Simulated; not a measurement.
Run report: Hg, single-point calculation

System: Hg (4 atoms in the cell).
Method: DFT, PBE, plane waves, PAW, no spin polarisation.

The structure derives from a Materials Project entry. Figures and captions count atoms from 1; the log counts them from 0 in places.

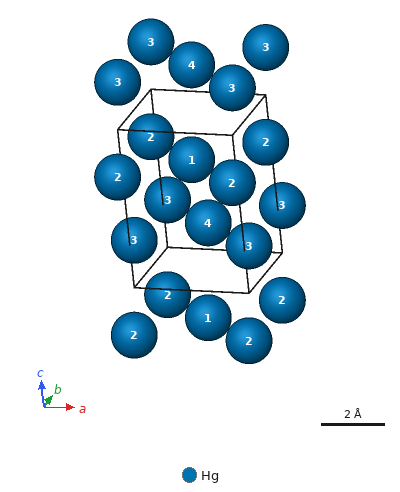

*The input geometry (spheres-only view of the reduced cell, seen slightly off an axis; atoms are numbered from 1 in the order of the input).*

**The input**
```yaml
crystal:
  lattice:
    - [2.7017118399, -5.8535241288, 0.0]
    - [2.7017118399, 5.8535241288, 0.0]
    - [0.0, 0.0, 3.7295818694]
  atoms:
    - { symbol: Hg, position: [0.3669814795, 0.6330185205, 0.5000677459] }
    - { symbol: Hg, position: [0.8669814795, 0.1330185205, 0.9999322541] }
    - { symbol: Hg, position: [0.1330185205, 0.8669814795, 6.77459e-05] }
    - { symbol: Hg, position: [0.6330185205, 0.3669814795, 0.4999322541] }
  symmetry: { detect: false }
basis:
  ecutwfc: 420
kpoints:
  mp_grid: { grid: [8, 8, 10] }
hamiltonian:
  xc: pbe
scf:
  occupations: { method: gaussian, width: 0.1 }
output:
  forces: true
  eigenvalues: true
  stress: true
```

Machine: 2 threads of Intel Xeon @ 2.90GHz (Ice Lake), 16 GiB of memory available, shared host.

Command:
```bash
dft run input.yaml --threads 2 --pin off --max-ram 5120MiB --backend cpu --events-out ev --progress --plain --runs-dir out
```

**What the program printed**
```
Engine: dft, x86_64-unknown-linux-gnu
Pseudopotentials: kind: paw
Pseudopotential: Hg, paw, valence charge 20, recommended cutoff 420 eV (normal), Hg.paw
Functional definition: PBE
  parameter kappa = 0.804
  parameter beta = 0.06672455060314922
  exchange = pbe_x(kappa = kappa, mu = beta*pi^2/3)
  correlation = pbe_c(beta = beta)
Crystal: 4 atoms, lattice volume = 117.963 Å³
Basis set: ecut = 420 eV, 2315 PW (Γ), exchange–correlation on 90×90×50 points (8 copies of the dense FFT grid, shifted against one another)
Bands: 48, of which v1, the nominal top of the filled ones, is band 40 counted from 1 (39 counted from 0)
Symmetry: 1 space group operations
k-points: 324 of 640 (time reversal used)
Non-local potential: Hg, projectors of the file, l = 0: 3, l = 1: 2, l = 2: 2, l = 3: 1
PAW form: soft (Blöchl's): semilocal exchange-correlation on the pseudo side does not see the compensation charge
PAW one-centre angular grid: Hg, 590 points (default); XC on 64 Gauss nodes
Initial density: superposition of atomic densities (neutral atoms: chi_scale 0, normalization atom), corrected by the library's trained network
Initial wavefunctions: pseudopotential atomic-orbital guess
Functional: x = pbe(κ = 0.804, μ = 0.2195149727645171), c = pbe(β = 0.06672455060314922)
SCF iter   1: F=—  HF=-55253.796601 eV  |F-HF|=—  |Δ(HF+E_count)|=         —  Δρ=1.29e-3  dr2=7.26e-3  ethr=1.77e-3  ⟨swp⟩=6.8  Hψ=54900  notcnv=0  defer=74
preconditioner: auto → Kerker (q_TF=auto, 2.557 Å⁻¹)  [metal: Δε(μ)=0.065 eV  Ē_g=10.336 eV  σ=0.100 eV  W_gap=0.34  n_scr=28 (ndim 8)  ℏωp=23.7 eV  f_vac=0.043  D(μ)=0.53/eV (n_scr^D=0)]
SCF iter   2: F=—  HF=-55253.797960 eV  |F-HF|=—  |Δ(HF+E_count)|=   1.36e-3  Δρ=8.24e-4  dr2=3.63e-3  ethr=9.07e-6  ⟨swp⟩=2.2  Hψ=24331  notcnv=0  defer=91
SCF iter   3: F=—  HF=-55253.797358 eV  |F-HF|=—  |Δ(HF+E_count)|=   6.02e-4  Δρ=2.98e-4  dr2=3.16e-4  ethr=4.54e-6  ⟨swp⟩=2.2  Hψ=21435  notcnv=0  defer=91
SCF iter   4: F=—  HF=-55253.797370 eV  |F-HF|=—  |Δ(HF+E_count)|=   1.18e-5  Δρ=1.37e-4  dr2=2.18e-5  ethr=3.95e-7  ⟨swp⟩=2.3  Hψ=21844  notcnv=0  defer=91
SCF iter   5: F=—  HF=-55253.797382 eV  |F-HF|=—  |Δ(HF+E_count)|=   1.19e-5  Δρ=5.44e-5  dr2=4.39e-6  ethr=2.73e-8  ⟨swp⟩=2.0  Hψ=24608  notcnv=0  defer=91
SCF iter   6: F=—  HF=-55253.797387 eV  |F-HF|=—  |Δ(HF+E_count)|=   5.55e-6  Δρ=1.48e-5  dr2=2.57e-7  ethr=5.48e-9  ⟨swp⟩=2.0  Hψ=22519  notcnv=0  defer=91
SCF iter   7: F=-55253.797388 eV  HF=-55253.797388 eV  |F-HF|=2.72e-8  |Δ(HF+E_count)|=   4.54e-7  Δρ=3.89e-6  dr2=2.22e-8  ethr=1.25e-10  ⟨swp⟩=8.8  Hψ=66522  notcnv=0
SCF 1 converged in 7 iterations: F = -55253.797388 eV  dr2 = 2.22e-8
  greatest PAW one-centre occupation: 1.000 electrons in one spin orbital (limit 2), on the Hg atom at site 0 (counted from 0), in its partial waves of l = 0
```

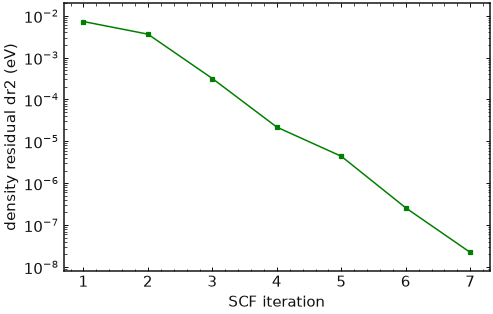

*Convergence of the self-consistent field: density residual dr2 against the SCF iteration.*

The residual falls at every step.

```
SCF converged after 7 iterations
Free energy (F): -55253.797388 eV
Harris-Foulkes:  -55253.797388 eV  (|F-HF|=2.72e-8)
Internal energy: -55253.794740 eV  (E = F + TS)
E sigma→0 (E₀):  -55253.796064 eV
Entropy (-TS):   -0.002648 eV (-0.662 meV/atom)
Fermi energy:    10.911473 eV
--- Per-component energies (eV) ---
  E_band       = -1828.374174
  E_kinetic    = 2418.020700
  E_local      = -11538.433426  (includes V_loc(G=0)·N_el)
  E_nonlocal   = 290.503372
  E_hartree    = 4912.756055
  E_xc         = -881.292632
  E_vxc        = -1048.139615  (∫ρ·V_xc dr)
  E_paw        = -39781.815753  (= ΣΔE_a)
  E_vpaw       = -1775.838034  (= ΣTr[D̂ρ^β])
  E_aug_tail   = 0.003694  (compensation charges beyond the density's cutoff)
  E_ewald      = -10673.536751
  E_smearing   = -0.002648  (= −TS)
  E_closure    = 0.000000  (closes the sum)
  Σ components = -55253.797388   (vs F -55253.797388, Δ=0.00e0)
--- Forces (eV/Å), atoms counted from 1 ---
  atom   1  Hg     0.00000001     0.00022274    -0.00014386
  atom   2  Hg    -0.00000001     0.00022280     0.00014385
  atom   3  Hg    -0.00000001    -0.00022281    -0.00014384
  atom   4  Hg     0.00000001    -0.00022270     0.00014389
  max |Σ_I F_I| component: 4.45e-8 eV/Å
--- Stress (GPa, compression-positive) ---
        0.003837      -0.000000       0.000000
       -0.000000      -0.022731       0.000000
        0.000000       0.000000       0.050194
  P = ⅓ Tr σ = 0.0104 GPa (0.104 kbar)
--- Band table (eV; the first three rows and the last of 324) ---
  k-point 0: bands = ["-103.4864", "-103.4859", "-103.4857", "-103.4856", "-51.9475", "-51.9420", "-51.9417", "-51.9374", "-51.9338", "-51.9304", "-51.9294", "-51.9250", "-51.9242", "-51.9241", "-51.9228", "-51.9228", "3.3758", "3.8662", "3.9236", "3.9684", "4.0614", "4.0938", "4.1727", "4.1784", "4.2269", "4.3632", "4.6193", "4.7221", "4.8009", "4.8299", "4.8515", "4.9779", "5.0916", "5.1299", "5.1340", "5.3367", "5.4104", "8.6250", "10.0124", "10.1097", "10.2540", "11.6605", "12.2864", "15.4453", "18.6608", "19.2566", "20.1704", "20.8682"]
  k-point 1: bands = ["-103.4864", "-103.4858", "-103.4857", "-103.4856", "-51.9473", "-51.9415", "-51.9412", "-51.9378", "-51.9335", "-51.9309", "-51.9288", "-51.9258", "-51.9245", "-51.9237", "-51.9233", "-51.9232", "3.4870", "3.9093", "3.9833", "3.9857", "4.0992", "4.1105", "4.1507", "4.1815", "4.2440", "4.3718", "4.6292", "4.7168", "4.8236", "4.8245", "4.8688", "4.9254", "5.0216", "5.0749", "5.2212", "5.2779", "5.3404", "8.6831", "10.1640", "10.1935", "10.1937", "11.8603", "12.4706", "14.6381", "18.2472", "19.0590", "20.4538", "20.4893"]
  k-point 2: bands = ["-103.4863", "-103.4858", "-103.4858", "-103.4856", "-51.9466", "-51.9401", "-51.9399", "-51.9389", "-51.9329", "-51.9315", "-51.9279", "-51.9273", "-51.9258", "-51.9246", "-51.9244", "-51.9235", "3.7666", "3.9971", "4.0628", "4.1188", "4.1314", "4.1365", "4.1945", "4.2376", "4.2913", "4.3944", "4.6446", "4.7135", "4.7823", "4.8085", "4.9125", "4.9160", "4.9253", "5.0264", "5.1273", "5.1636", "5.2749", "8.8674", "9.8983", "10.3207", "10.7010", "12.4259", "12.9966", "13.4844", "16.6081", "18.2406", "18.5250", "19.1997"]
  k-point 323: bands = ["-103.4860", "-103.4860", "-103.4857", "-103.4857", "-51.9425", "-51.9425", "-51.9333", "-51.9333", "-51.9317", "-51.9317", "-51.9317", "-51.9317", "-51.9295", "-51.9295", "-51.9253", "-51.9253", "3.9479", "3.9479", "4.2631", "4.2631", "4.3980", "4.3980", "4.4487", "4.4487", "4.5045", "4.5045", "4.5346", "4.5346", "4.6936", "4.6936", "4.8236", "4.8236", "5.0019", "5.0019", "5.1988", "5.1988", "7.9227", "7.9227", "7.9818", "7.9818", "13.0230", "13.0230", "14.5268", "14.5268", "16.8554", "16.8554", "17.3908", "17.3908"]
```

**Key numbers**

- outcome: converged
- space group (tolerance 0.01 Å): Fmmm (69)
- electrons treated: 80
- free energy: −55253.7974 eV
- Fermi energy: 10.911 eV
- gap on the k-point mesh: none (metallic)
- pressure: 0.01 GPa
- largest force (length of the vector): under 0.001 eV/Å
- wall time: 58 s (CPU time 1.9 min)
- peak memory: 1.3 GiB

Settings chosen away from the usual ones: crystal.symmetry set to {"detect": false}. Spin–orbit coupling is left out, which matters for Hg.
